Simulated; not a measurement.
**Sb: response to strain**

Sb is deformed so: zz strain of -1 %. What stress and forces result, by LAPW, PAW and all-electron datasets made for the crystal?

Method: DFT PBE, scalar-relativistic.

**1. Starting point**

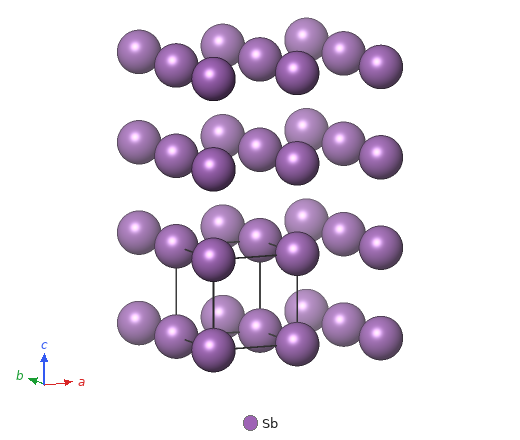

The starting structure, seen slightly off an axis (antimony purple). 2×2×3 cells are drawn. Atoms on the faces are drawn again on the opposite ones.

Structure file:

```xyz
1
Lattice="3.1600 0.0000 0.0000 0.0000 3.1600 0.0000 0.0000 0.0000 3.1600" Properties=species:S:1:pos:R:3 pbc="T T T"
Sb    0.0000    0.0000    0.0000
```

**2. After the deformation**

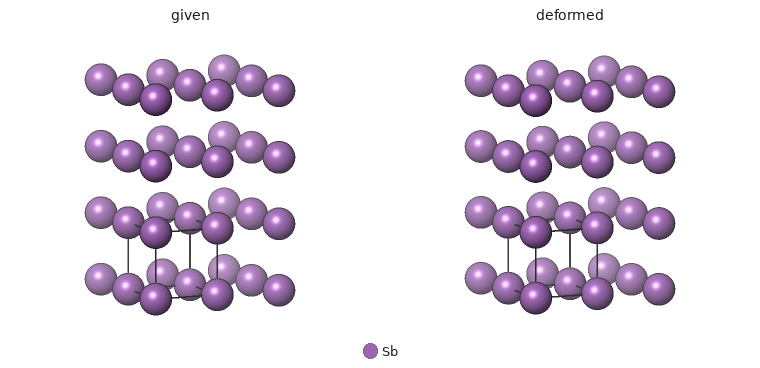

Given and deformed, at one scale.

Space group Pm-3m before, P4/mmm after.

**3. Full-potential LAPW**

The input, input.yaml:

```yaml
crystal:
  lattice:
    - [3.16, 0.0, 0.0]
    - [0.0, 3.16, 0.0]
    - [0.0, 0.0, 3.1284]
  atoms:
    - { symbol: Sb, position: [0.0, 0.0, 0.0] }
kpoints:
  mp_grid: { grid: [13, 13, 13] }
  band_path:
    path:
      - [0.0, 0.0, 0.0]
      - [0.0, 0.5, 0.0]
      - [0.5, 0.5, 0.0]
      - [0.0, 0.0, 0.0]
      - [0.0, 0.0, 0.5]
      - [0.0, 0.5, 0.5]
      - [0.5, 0.5, 0.5]
      - [0.0, 0.0, 0.5]
      - [0.0, 0.5, 0.0]
    npoints: 5
scf:
  occupations: { method: fermi_dirac, width: 0.05 }
hamiltonian:
  xc: pbe
  pseudopotentials: { kind: all_electron, lapw: { basis_error: 0.001 } }
output:
  forces: true
  stress: true
  eigenvalues: true
```

Started as:

```bash
dft run input.yaml --threads 1 --pin off --max-ram 3072MiB --backend cpu --events-out ev --progress --plain --runs-dir out
```

What it wrote, cut to the lines that bear on the results:

```text
LAPW: plane waves up to 7.048 Å⁻¹, error target 1.0e-3 eV per atom; small_component_spin mean_spin; Sb in spheres of 1.564 Å, 23 of its electrons in bands, Dirac shells []
[...]
Pseudopotentials: kind: all_electron
Pseudopotential: Sb, LAPW, valence charge 23, Koelling and Harmon's equation, gaussian nucleus
Functional definition: PBE
[...]
Crystal: 1 atoms, lattice volume = 31.239 Å³
Basis set: ecut = 189.26111676556718 eV, 179 PW (Γ), exchange–correlation at level 2
Bands: 16, of which v1, the nominal top of the filled ones, is band 12 counted from 1 (11 counted from 0)
Symmetry: 16 space group operations
Space group: P4/mmm (ITA 123), of the structure as read, at distance tolerance 3.1e-5 Å
k-points: 196 of 2197
[...]
SCF iter   1: F=—  HF=-176368.144806 eV  |F-HF|=—  |Δ(HF+E_count)|=         —  Δρ=8.47e-3  dr2=1.63e-2  ethr=7.06e-5  ⟨swp⟩=3.2  Hψ=21831  notcnv=0
[...]
SCF iter   6: F=-176368.148055 eV  HF=-176368.148055 eV  |F-HF|=4.66e-9  |Δ(HF+E_count)|=   1.06e-6  Δρ=2.38e-6  dr2=1.66e-9  ethr=1.32e-9  ⟨swp⟩=3.0  Hψ=9231  notcnv=0
[...]
the search or the solves at the SCF's close seem to have found levels that the self-consistency loop had missed (the run counts 1). By its estimate they hold under 1e-12 electrons; where the run keeps them, the occupations were computed again with them
NSCF: frozen V_eff on 41 k-points
SCF converged after 6 iterations
Free energy (F): -176368.148055 eV
[...]
E sigma→0 (E₀):  -176368.146577 eV
Entropy (-TS):   -0.002957 eV (-2.957 meV/atom)
Fermi energy:    11.888542 eV
[...]
--- Forces (eV/Å), atoms counted from 1 ---
  atom   1  Sb    -0.00000000     0.00000000     0.00000000
[...]
--- Stress (GPa, compression-positive) ---
       -2.521356       0.000000       0.000000
        0.000000      -2.521356       0.000000
        0.000000       0.000000      -1.055594
  P = ⅓ Tr σ = -2.0328 GPa (-20.328 kbar)
--- Band table (eV; the first three rows and the last of 196) ---
  k-point 0: bands = ["-132.4422", "-85.4084", "-85.4084", "-85.4084", "-17.3185", "-17.3096", "-17.1664", "-17.1650", "-17.1650", "-0.2139", "14.8876", "14.8876", "15.1591", "18.8216", "18.9362", "19.8411"]
[...]
```

Wall time 14 s (1 thread of Intel Xeon Platinum 8259CL at 2.50GHz (Skylake/Cascade Lake), shared host); peak memory 0.39 GiB.

This run gives: pressure -2.03 GPa; no gap.

**4. PAW on the default files**

The input, input.yaml:

```yaml
crystal:
  lattice:
    - [3.16, 0.0, 0.0]
    - [0.0, 3.16, 0.0]
    - [0.0, 0.0, 3.1284]
  atoms:
    - { symbol: Sb, position: [0.0, 0.0, 0.0] }
kpoints:
  mp_grid: { grid: [13, 13, 13] }
scf:
  occupations: { method: fermi_dirac, width: 0.05 }
hamiltonian:
  xc: pbe
  pseudopotentials: { kind: paw }
output:
  forces: true
  stress: true
  eigenvalues: true
  efg: { contact_densities: true }
```

Started as:

```bash
dft run input.yaml --threads 1 --pin off --max-ram 3072MiB --backend cpu --events-out ev --progress --plain --runs-dir out
```

What it wrote, cut to the lines that bear on the results:

```text
Sb: output.efg is read without spin–orbit coupling, which moves field gradients at and beside such atoms by some per cent and up to a factor of two; PAW files take it under magnetization.noncollinear and magnetization.spin_orbit
[...]
Pseudopotentials: kind: paw
Pseudopotential: Sb, paw, valence charge 15, recommended cutoff 420 eV (normal)
[... 1 set-up line as earlier in the session ...]
[...]
Crystal: 1 atoms, lattice volume = 31.239 Å³
Basis set: ecut = 420 eV, 619 PW (Γ), exchange–correlation on 48×48×48 points (8 copies of the dense FFT grid, shifted against one another)
Bands: 12, of which v1, the nominal top of the filled ones, is band 8 counted from 1 (7 counted from 0)
[... 2 set-up lines as earlier in the session ...]
k-points: 196 of 2197
[...]
SCF converged after 6 iterations
Free energy (F): -6484.445426 eV
[...]
E sigma→0 (E₀):  -6484.443948 eV
Entropy (-TS):   -0.002958 eV (-2.958 meV/atom)
Fermi energy:    9.339938 eV
[...]
--- Forces (eV/Å), atoms counted from 1 ---
  atom   1  Sb     0.00000000     0.00000000    -0.00000000
[...]
--- Stress (GPa, compression-positive) ---
       -2.529796       0.000000       0.000000
        0.000000      -2.529796       0.000000
        0.000000       0.000000      -1.064930
  P = ⅓ Tr σ = -2.0415 GPa (-20.415 kbar)
--- PAW observables at the nuclei: V_zz in 10²¹ V/m², potentials from the cell's mean, atoms counted from 1 ---
  atom   1  Sb V_zz =    -0.350006   η = 0.0000   by run symmetry: allowed
            electrostatic potential = -8409.101963 V   contact ρ = 1350126.408355 e/Å³
--- Band table (eV; the first three rows and the last of 196) ---
  k-point 0: bands = ["-19.8626", "-19.8536", "-19.7104", "-19.7091", "-19.7091", "-2.7631", "12.3409", "12.3409", "12.6124", "16.2677", "16.3820", "17.2826"]
[...]
```

It took 4.8 s on 1 thread of Intel Xeon Platinum 8259CL at 2.50GHz (Skylake/Cascade Lake), shared host; peak memory 0.45 GiB.

Result: pressure -2.04 GPa; no gap; Vzz Sb -0.35 (η = 0.00) (10²¹ V/m²).

**5. All-electron PAW on datasets made for the crystal**

input.yaml: that of step 4 with these lines changed.

```diff
@@ -13,3 +13,3 @@
   xc: pbe
-  pseudopotentials: { kind: paw }
+  pseudopotentials: { kind: all_electron, datasets: crystal }
 output:
```

Started as:

```bash
dft run input.yaml --threads 1 --pin off --max-ram 3072MiB --backend cpu --events-out ev --progress --plain --runs-dir out
```

What it wrote, cut to the lines that bear on the results:

```text
[...]
Sb: output.efg is read without spin–orbit coupling, which moves field gradients at and beside such atoms by some per cent and up to a factor of two; PAW files take it under magnetization.noncollinear and magnetization.spin_orbit
[...]
[... 1 set-up line as earlier in the session ...]
Pseudopotential: Sb, paw, valence charge 15, recommended cutoff 140 eV (normal), Koelling and Harmon's equation, gaussian nucleus
[... 1 set-up line as earlier in the session ...]
[...]
Crystal: 1 atoms, lattice volume = 31.239 Å³
Basis set: ecut = 140 eV, 123 PW (Γ), exchange–correlation on 30×30×30 points (8 copies of the dense FFT grid, shifted against one another)
Bands: 7, of which v1, the nominal top of the filled ones, is band 3 counted from 1 (2 counted from 0)
[... 2 set-up lines as earlier in the session ...]
k-points: 196 of 2197
[...]
Fermi energy:    11.888595 eV
[...]
  The terms above E_closure are by the made datasets' own strengths, without shells solved beside the bands.
--- Forces (eV/Å), atoms counted from 1 ---
  atom   1  Sb    -0.00000000     0.00000000     0.00000000
[...]
--- Stress (GPa, compression-positive) ---
       -2.523414       0.000000       0.000000
        0.000000      -2.523414       0.000000
        0.000000       0.000000      -1.057701
  P = ⅓ Tr σ = -2.0348 GPa (-20.348 kbar)
  It holds what live shells' own plane waves past their cutoff add
--- PAW observables at the nuclei: V_zz in 10²¹ V/m², potentials from the cell's mean, atoms counted from 1 ---
  atom   1  Sb V_zz =    -0.367225   η = 0.0000   by run symmetry: allowed
            electrostatic potential = -8409.076856 V   contact ρ = 1350011.436308 e/Å³
--- Band table (eV; the first three rows and the last of 196) ---
  k-point 0: bands = ["-0.2138", "14.8877", "14.8877", "15.1591", "18.8215"]
[...]
```

Run time: 6.7 s. Hardware: 1 thread of Intel Xeon Platinum 8259CL at 2.50GHz (Skylake/Cascade Lake), shared host; peak memory 0.41 GiB.

Result: pressure -2.03 GPa; no gap; Vzz Sb -0.37 (η = 0.00) (10²¹ V/m²).

**6. Side by side**

Stress (GPa, compression positive):

| method | xx | yy | zz | yz | xz | xy |
| --- | --- | --- | --- | --- | --- | --- |
| LAPW | -2.52 | -2.52 | -1.06 | 0.00 | 0.00 | 0.00 |
| PAW | -2.53 | -2.53 | -1.06 | 0.00 | 0.00 | 0.00 |
| crystal datasets | -2.52 | -2.52 | -1.06 | 0.00 | 0.00 | 0.00 |

| method | pressure (GPa) | Vzz Sb (10²¹ V/m²) | SCF cycles, all passes |
| --- | --- | --- | --- |
| LAPW | -2.03 | – | 6 |
| PAW | -2.04 | -0.35 | 6 |
| crystal datasets | -2.03 | -0.37 | 6 |

**7. Outcome**

```
                                 quantity                                              value
                                 pressure  LAPW -2.03, PAW -2.04, crystal datasets -2.03 GPa
largest shear or deviatoric stress (LAPW)                                           0.98 GPa
```

The largest part of the stress beyond the pressure is 0.98 GPa in size, in the zz component. No run of the undeformed cell stands beside it, so the pressure holds what the given cell had before the change. PAW: stress within 0.01 GPa of LAPW. Crystal datasets: stress within 0.01 GPa of LAPW. Spin-orbit coupling is left out, though the cell holds Sb; in elements this heavy it can shift bands and gaps by tenths of an eV.
